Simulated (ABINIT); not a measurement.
**LiBr (Fm-3m): a self-consistent loop beyond G0W0, cycle by cycle**

Aim: iterate the self-energy on LiBr (Fm-3m) and follow the gap from cycle to cycle.

Method: PBE and many-body steps on it, plane waves, in ABINIT 10.8.3.

## (1) The starting structure

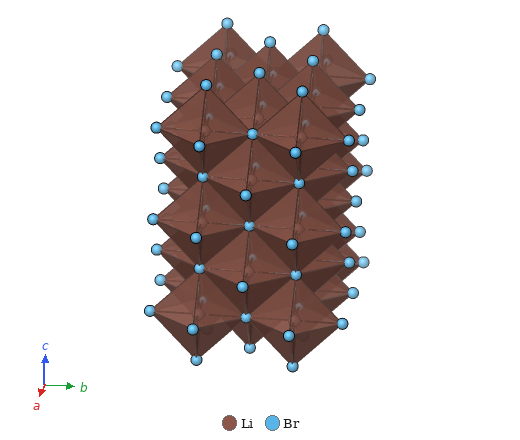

Start, viewed slightly off an axis; lithium brown, bromine blue. 2×1×2 cells are drawn. This picture shows the conventional cell, with its axes. Some periodic images of atoms are drawn too.

As a file:

```cif
data_structure
_symmetry_space_group_name_H-M 'P 1'
_symmetry_Int_Tables_number 1
_cell_length_a 3.8900
_cell_length_b 3.8900
_cell_length_c 3.8900
_cell_angle_alpha 60.000
_cell_angle_beta 60.000
_cell_angle_gamma 60.000
_cell_volume 41.62
loop_
_atom_site_label
_atom_site_type_symbol
_atom_site_fract_x
_atom_site_fract_y
_atom_site_fract_z
_atom_site_occupancy
Li1 Li 0.00000 0.00000 0.00000 1
Br2 Br 0.50000 0.50000 0.50000 1
```

The cell and positions come from the Crystallography Open Database and are kept as given unless a step says otherwise.

## (2) Empty states on the mesh, 4×4×4 mesh, 149 bands

This step: ABINIT 10.8.3; DFT, PBE, plane waves, norm-conserving pseudopotentials.

The sums over transitions need many empty states on a uniform mesh; this step solves for them.

The input, run.abi:

```
acell 3*1.0 Angstrom
rprim 
  0.000000000000 2.750650000000 2.750650000000
  2.750650000000 0.000000000000 2.750650000000
  2.750650000000 2.750650000000 0.000000000000
ntypat 2
znucl 3 35
natom 2
typat 1 2
xred 
  0.000000000000 0.000000000000 0.000000000000
  0.500000000000 0.500000000000 0.500000000000
pp_dirpath "pseudos"
pseudos "Li.upf, Br.upf"
ecut 33
ngkpt 4 4 4
nshiftk 1
shiftk 0 0 0
kptopt 1
chksymbreak 0
irdden 1
istwfk *1
nband 149
prtvol 0
optdriver 6
gwr_task "HDIAGO"
paral_kgb 0
occopt 1
indata_prefix "in"
outdata_prefix "out"
tmpdata_prefix "tmp"
```

On the command line:

```sh
$ OMP_NUM_THREADS=1 mpirun -n 4 abinit run.abi > log
```

What it wrote:

```text
.Version 10.8.3 of ABINIT. v10.8.2 released Aug 2026.

 Symmetries : space group Fm -3 m (#225); Bravais cF (face-center cubic)
[... echo of the input left out ...]
== DATASET  1 ==================================================================
-   mpi_nproc: 4, omp_nthreads: 1 (-1 if OMP is not activated)

--- !DatasetInfo
iteration_state: {dtset: 1, }
dimensions: {natom: 2, nkpt: 8, mband: 149, nsppol: 1, nspinor: 1, nspden: 1, mpw: 2637, }
cutoff_energies: {ecut:  33.0, pawecutdg:  -1.0, }
[...]
Direct band gap semiconductor
 Fundamental gap:     4.938 (eV)
   VBM:     0.621 (eV) at k: [ 0.0000E+00,  0.0000E+00,  0.0000E+00]
   CBM:     5.559 (eV) at k: [ 0.0000E+00,  0.0000E+00,  0.0000E+00]
 Direct gap:         4.938 (eV) at k: [ 0.0000E+00,  0.0000E+00,  0.0000E+00]

== END DATASET(S) ==============================================================
================================================================================

 -outvars: echo values of variables after computation  --------
           etotal      0.0000000000E+00
            nband         149
             nkpt           8
          spgroup         225
 [... the other variables as echoed above ...]

 Calculation completed.
```

Wall time 33 s (4 MPI ranks of Intel Xeon Platinum 8259CL at 2.50GHz (Skylake/Cascade Lake), shared host); peak memory 1.7 GiB.

This step gave:

- gap: 4.938 eV
- k of the valence top: 0, 0, 0
- k of the conduction bottom: 0, 0, 0
- least direct gap: 4.938 eV
- k points computed: 8
- lowest point of the top converged band, above the valence top: 119.2589 eV

On this mesh the gap is 4.938 eV.

The density comes from a self-consistent run that is not shown.

## (3) Screening, 4×4×4 mesh, 141 bands, screening to 190.5 eV

The RPA dielectric matrix is built and inverted for each q.

This step: RPA screening on PBE, plane waves, norm-conserving pseudopotentials.

run.abi, as its differences from that of step 2:

```diff
@@ -20,10 +20,11 @@
 chksymbreak 0
-irdden 1
 istwfk *1
-nband 149
-prtvol 0
-optdriver 6
-gwr_task "HDIAGO"
-paral_kgb 0
 occopt 1
+irdwfk 1
+optdriver 3
+nband 141
+ecuteps 7
+inclvkb 2
+awtr 1
+symchi 1
 indata_prefix "in"
```

What it wrote:

```text
.Version 10.8.3 of ABINIT. v10.8.2 released Aug 2026.

 Symmetries : space group Fm -3 m (#225); Bravais cF (face-center cubic)
[... echo of the input left out ...]
== DATASET  1 ==================================================================
-   mpi_nproc: 4, omp_nthreads: 1 (-1 if OMP is not activated)

--- !DatasetInfo
iteration_state: {dtset: 1, }
dimensions: {natom: 2, nkpt: 8, mband: 141, nsppol: 1, nspinor: 1, nspden: 1, mpw: 2637, }
cutoff_energies: {ecut:  33.0, pawecutdg:  -1.0, }
electrons: {nelect:   1.00000000E+01, charge:   0.00000000E+00, occopt:   1.00000000E+00, tsmear:   1.00000000E-02, }

 SCREENING: Calculation of the susceptibility and dielectric matrices

 Based on a program developped by R.W. Godby, V. Olevano, G. Onida, and L. Reining.
 Incorporated in ABINIT by V. Olevano, G.-M. Rignanese, and M. Torrent.
.Using double precision arithmetic ; gwpc =  8

[... cell and pseudopotentials left out ...]
--------------------------------------------------------------------------------

 ==== K-mesh for the wavefunctions ====
 Number of points in the irreducible wedge :     8
[... list of points left out ...]
 Together with 48 symmetry operations and time-reversal symmetry
 yields    64 points in the full Brillouin Zone.

 ==== Q-mesh for the screening function ====
 Number of points in the irreducible wedge :     8
[... list of points left out ...]
 Together with 48 symmetry operations and time-reversal symmetry
 yields    64 points in the full Brillouin Zone.

 setmesh: FFT mesh size selected  =    27x   27x   27
          total number of points  =        19683

 vcoul_init : cutoff-mode = AUXILIARY_FUNCTION
 q-points for optical limit:   1
     1)      0.000010    0.000020    0.000030

- screening: taking advantage of time-reversal symmetry
- Maximum band index for partially occupied states nbvw = 5
- Remaining bands to be divided among processors   nbcw = 136
- Number of bands treated by each node ~34

 Number of electrons calculated from density =   10.0000; Expected =   10.0000
 average of density, n =  0.035601
 r_s =    1.8857
 omega_plasma =   18.2008 [eV]

 calculating chi0 at frequencies [eV] :
  1    0.000000E+00    0.000000E+00
  2    0.000000E+00    1.820075E+01

--------------------------------------------------------------------------------
  q-point number  1        q = ( 0.000000, 0.000000, 0.000000) [r.l.u.]
--------------------------------------------------------------------------------
[... chi0 elements left out ...]
 For q-point:  0.000010 0.000020 0.000030
  dielectric constant =   3.3401
  dielectric constant without local fields =   3.9516

  Average fulfillment of the sum rule on Im[epsilon] for q-point    1 :     90.95  [%]
[... wings left out ...]
  q-point number  2        q = ( 0.250000, 0.000000, 0.000000) [r.l.u.]
--------------------------------------------------------------------------------
[... chi0 elements left out ...]
  Average fulfillment of the sum rule on Im[epsilon] for q-point    2 :     96.61  [%]

 [... 6 further q-points ...]
```

It took 24 s on 4 MPI ranks; peak memory 0.79 GiB; 94 s of CPU time.

This step gave:

| Property | Result |
| --- | --- |
| ε∞ with local fields, on this mesh, along the program's q direction | 3.340 |
| the same without local fields | 3.952 |
| plasma frequency | 18.20 eV |
| plane waves in the screening matrix | 259 |

Local fields lower ε∞ by 15 %. On a Γ-centred mesh this coarse the value itself is usually too large, while a short band sum pulls it down.

## (4) G0W0

The self-energy is evaluated for the states that the input lists, and the levels follow from it, in one-shot runs by the linearised quasiparticle equation.

This step: G0W0 on PBE, plane waves, norm-conserving pseudopotentials.

run.abi, as its differences from that of step 3:

```diff
@@ -23,8 +23,15 @@
 irdwfk 1
-optdriver 3
+optdriver 4
 nband 141
+gwcalctyp 0
+ecutsigx 33
+symsigma 1
+nkptgw 1
+kptgw 
+  0.0000000000 0.0000000000 0.0000000000
+bdgw 
+  3 9
 ecuteps 7
-inclvkb 2
-awtr 1
-symchi 1
+irdscr 1
+ppmodel 1
 indata_prefix "in"
```

What it wrote:

```text
.Version 10.8.3 of ABINIT. v10.8.2 released Aug 2026.

 Symmetries : space group Fm -3 m (#225); Bravais cF (face-center cubic)
[... echo of the input left out ...]
== DATASET  1 ==================================================================
-   mpi_nproc: 4, omp_nthreads: 1 (-1 if OMP is not activated)

--- !DatasetInfo
iteration_state: {dtset: 1, }
dimensions: {natom: 2, nkpt: 8, mband: 141, nsppol: 1, nspinor: 1, nspden: 1, mpw: 2637, }
cutoff_energies: {ecut:  33.0, pawecutdg:  -1.0, }
electrons: {nelect:   1.00000000E+01, charge:   0.00000000E+00, occopt:   1.00000000E+00, tsmear:   1.00000000E-02, }

 SIGMA: Calculation of the GW corrections

 Based on a program developped by R.W. Godby, V. Olevano, G. Onida, and L. Reining.
 Incorporated in ABINIT by V. Olevano, G.-M. Rignanese, and M. Torrent.
.Using double precision arithmetic ; gwpc =  8

[... cell and pseudopotentials left out ...]
--------------------------------------------------------------------------------

 ==== K-mesh for the wavefunctions ====
 Number of points in the irreducible wedge :     8
[... list of points left out ...]
 Together with 48 symmetry operations and time-reversal symmetry
 yields    64 points in the full Brillouin Zone.

 ==== Q-mesh for screening function ====
 Number of points in the irreducible wedge :     8
[... list of points left out ...]
 Together with 48 symmetry operations and time-reversal symmetry
 yields    64 points in the full Brillouin Zone.

 vcoul_init : cutoff-mode = AUXILIARY_FUNCTION
 q-points for optical limit:   1
     1)      0.000010    0.000020    0.000030
 setmesh: FFT mesh size selected  =    40x   40x   40
          total number of points  =        64000

 Number of electrons calculated from density =   10.0000; Expected =   10.0000
 average of density, n =  0.035601
 r_s =    1.8857
 omega_plasma =   18.2008 [eV]

 === KS Band Gaps ===
  >>>> For spin  1
   Minimum direct gap =   4.9381 [eV], located at k-point      :   0.0000  0.0000  0.0000
   Fundamental gap    =   4.9381 [eV], Top of valence bands at :   0.0000  0.0000  0.0000
                                       Bottom of conduction at :   0.0000  0.0000  0.0000
 SIGMA fundamental parameters:
 PLASMON POLE MODEL  1
 number of plane-waves for SigmaX                 2637
 number of plane-waves for SigmaC and W            259
 number of plane-waves for wavefunctions          2637
 number of bands                                   141
 number of independent spin polarizations            1
 number of spinorial components                      1
 number of k-points in IBZ                           8
 number of q-points in IBZ                           8
 number of symmetry operations                      48
 number of k-points in BZ                           64
 number of q-points in BZ                           64
 number of frequencies for dSigma/dE                 9
 frequency step for dSigma/dE [eV]                0.25
 number of omega for Sigma on real axis              0
 max omega for Sigma on real axis  [eV]           0.00
 zcut for avoiding poles [eV]                     0.10

 EPSILON^-1 parameters (SCR file):
 dimension of the eps^-1 matrix on file            259
 dimension of the eps^-1 matrix used               259
 number of plane-waves for wavefunctions          2637
 number of bands                                   141
 number of q-points in IBZ                           8
 number of frequencies                               2
 number of real frequencies                          1
 number of imag frequencies                          1

 matrix elements of self-energy operator (all in [eV])

 Perturbative Calculation

--- !SelfEnergy_ee
iteration_state: {dtset: 1, }
kpoint     : [   0.000,    0.000,    0.000, ]
spin       : 1
KS_gap     :    4.938
QP_gap     :    7.073
Delta_QP_KS:    2.135
data: !SigmaeeData |
     Band     E0 <VxcDFT>   SigX SigC(E0)      Z dSigC/dE  Sig(E)    E-E0       E
        3   0.621 -13.199 -16.749   1.706   0.805  -0.242 -14.684  -1.485  -0.864
        4   0.621 -13.199 -16.749   1.706   0.805  -0.242 -14.684  -1.485  -0.864
        5   0.621 -13.199 -16.749   1.706   0.805  -0.242 -14.684  -1.485  -0.864
        6   5.559  -8.498  -4.276  -3.448   0.839  -0.191  -7.848   0.650   6.209
        7  11.140  -8.410  -3.721  -3.725   0.832  -0.202  -7.608   0.803  11.943
        8  11.140  -8.410  -3.721  -3.725   0.832  -0.202  -7.608   0.803  11.943
        9  11.140  -8.410  -3.721  -3.725   0.832  -0.202  -7.608   0.803  11.943

== END DATASET(S) ==============================================================
================================================================================

 -outvars: echo values of variables after computation  --------
           etotal      0.0000000000E+00
            nband         141
             nkpt           8
          spgroup         225
 [... the other variables as echoed above ...]

 Calculation completed.
```

The job ended after 12 s (4 MPI ranks; peak memory 0.79 GiB).

This step gave:

| Property | Result |
| --- | --- |
| G0W0 gap on the points computed | 7.073 eV |
| starting gap on the mesh | 4.938 eV |
| k of the valence top | 0, 0, 0 |
| k of the conduction bottom | 0, 0, 0 |
| Z at the valence top | 0.805 |
| Z at the conduction bottom | 0.839 |
| least direct G0W0 gap on the computed points | 7.073 eV |

The gap on the mesh goes from 4.94 eV to 7.07 eV, a correction of +2.13 eV.

## (5) QSGW, cycle 1

This step: QSGW on PBE, plane waves, norm-conserving pseudopotentials.

run.abi, as its differences from that of step 4:

```diff
@@ -25,10 +25,24 @@
 nband 141
-gwcalctyp 0
+gwcalctyp 28
 ecutsigx 33
-symsigma 1
-nkptgw 1
+symsigma 0
+nkptgw 8
 kptgw 
   0.0000000000 0.0000000000 0.0000000000
+  0.2500000000 0.0000000000 0.0000000000
+  0.5000000000 0.0000000000 0.0000000000
+  0.2500000000 0.2500000000 0.0000000000
+  0.5000000000 0.2500000000 0.0000000000
+  -0.2500000000 0.2500000000 0.0000000000
+  0.5000000000 0.5000000000 0.0000000000
+  -0.2500000000 0.5000000000 0.2500000000
 bdgw 
-  3 9
+  1 15
+  1 15
+  1 15
+  1 15
+  1 15
+  1 15
+  1 15
+  1 15
 ecuteps 7
@@ -36,2 +50,3 @@
 ppmodel 1
+rhoqpmix 0.3
 indata_prefix "in"
```

What it wrote:

```text
.Version 10.8.3 of ABINIT. v10.8.2 released Aug 2026.

 Symmetries : space group Fm -3 m (#225); Bravais cF (face-center cubic)
[... echo of the input left out ...]
== DATASET  1 ==================================================================
-   mpi_nproc: 4, omp_nthreads: 1 (-1 if OMP is not activated)

--- !DatasetInfo
iteration_state: {dtset: 1, }
dimensions: {natom: 2, nkpt: 8, mband: 141, nsppol: 1, nspinor: 1, nspden: 1, mpw: 2637, }
cutoff_energies: {ecut:  33.0, pawecutdg:  -1.0, }
electrons: {nelect:   1.00000000E+01, charge:   0.00000000E+00, occopt:   1.00000000E+00, tsmear:   1.00000000E-02, }

 SIGMA: Calculation of the GW corrections

 Based on a program developped by R.W. Godby, V. Olevano, G. Onida, and L. Reining.
 Incorporated in ABINIT by V. Olevano, G.-M. Rignanese, and M. Torrent.
.Using double precision arithmetic ; gwpc =  8

[... cell and pseudopotentials left out ...]
--------------------------------------------------------------------------------

 ==== K-mesh for the wavefunctions ====
 Number of points in the irreducible wedge :     8
[... list of points left out ...]
 Together with 48 symmetry operations and time-reversal symmetry
 yields    64 points in the full Brillouin Zone.

 ==== Q-mesh for screening function ====
 Number of points in the irreducible wedge :     8
[... list of points left out ...]
 Together with 48 symmetry operations and time-reversal symmetry
 yields    64 points in the full Brillouin Zone.

 vcoul_init : cutoff-mode = AUXILIARY_FUNCTION
 q-points for optical limit:   1
     1)      0.000010    0.000020    0.000030
 setmesh: FFT mesh size selected  =    40x   40x   40
          total number of points  =        64000

 Number of electrons calculated from density =   10.0000; Expected =   10.0000
[...]
QP_gap     :   10.301
Delta_QP_KS:    2.921
data: !SigmaeeData |
     Band     E_DFT   <VxcDFT>   E(N-1)  <Hhartree>   SigX  SigC[E(N-1)]    Z     dSigC/dE  Sig[E(N)]  DeltaE  E(N)_pert E(N)_diago
[...]
--- !SelfEnergy_ee
iteration_state: {dtset: 1, }
kpoint     : [  -0.250,    0.500,    0.250, ]
spin       : 1
KS_gap     :    9.153
QP_gap     :   12.205
Delta_QP_KS:    3.052
data: !SigmaeeData |
     Band     E_DFT   <VxcDFT>   E(N-1)  <Hhartree>   SigX  SigC[E(N-1)]    Z     dSigC/dE  Sig[E(N)]  DeltaE  E(N)_pert E(N)_diago
[...]
14    21.697    -8.167    21.697    29.864    -2.126    -5.397     1.000     0.000    -7.523     0.644    22.341    22.355
       15    21.697    -8.167    21.697    29.864    -2.126    -5.396     1.000     0.000    -7.523     0.644    22.341    22.356

 New Fermi energy :        9.397073E-02 Ha ,    2.557074E+00 eV
 New Exchange energy :    -4.050858E+00 Ha ,   -1.102295E+02 eV

 === QP Band Gaps ===
  >>>> For spin  1
   Minimum direct gap =   7.5590 [eV], located at k-point      :   0.0000  0.0000  0.0000
   Fundamental gap    =   7.5590 [eV], Top of valence bands at :   0.0000  0.0000  0.0000
                                       Bottom of conduction at :   0.0000  0.0000  0.0000

 writing QP data on file : out_QPS

 Convergence of QP corrections
 >>>>> For spin  1 <<<<<
.  kptgw no:  1; Maximum DeltaE = (  -9.114  -0.005) for band index:  1
.  kptgw no:  2; Maximum DeltaE = (  -9.120   0.022) for band index:  1
.  kptgw no:  3; Maximum DeltaE = (  -9.127   0.017) for band index:  1
[...]
.  kptgw no:  7; Maximum DeltaE = (  -9.116   0.018) for band index:  1
.  kptgw no:  8; Maximum DeltaE = (  -9.132   0.016) for band index:  1

== END DATASET(S) ==============================================================
================================================================================

 -outvars: echo values of variables after computation  --------
           etotal      0.0000000000E+00
            nband         141
             nkpt           8
          spgroup         225
 [... the other variables as echoed above ...]

 Calculation completed.
```

Elapsed: 7.9 min, on 4 MPI ranks; peak memory 1.2 GiB.

This step gave:

| Property | Result |
| --- | --- |
| quasiparticle gap on the mesh | 7.559 eV |
| gap of the density functional on the mesh | 4.938 eV |
| k of the valence top | 0, 0, 0 |
| k of the conduction bottom | 0, 0, 0 |
| Z at the valence top | 1 |
| Z at the conduction bottom | 1 |
| least direct quasiparticle gap on the computed points | 7.559 eV |

Against G0W0 in ABINIT (4×4×4 mesh, 141 bands, screening to 190.5 eV, Godby-Needs plasmon pole), the gap moves by +0.486 eV.

(Continued in part 2 of 3.)

[Paths, hosts, dates, memory and timing lines, banners, echoed tables and standing remarks are left out of the program output.]

[Logs are printed without paths, hosts, clocks, repeated set-up lines and the standing remarks that a program may print on its own settings, such as how far it seeks lower states.]

[Runs of the session that timed out or met a known fault of the program may be left out.]

[Hosts, paths, dates, database ids (printed as entryN), source tags and the programs' standing remarks are cut or masked in the printed files.]

[G0W0 gaps are taken among the corrected bands and points alone; a level outside them can change the order at an edge.]

[Where the unnamed code stands beside ABINIT at settings called matched, ABINIT's density can come from a denser mesh and the files from another edition; pairs whose starting gaps differed by over 0.03 eV were left out, so agreement reads better than it is.]
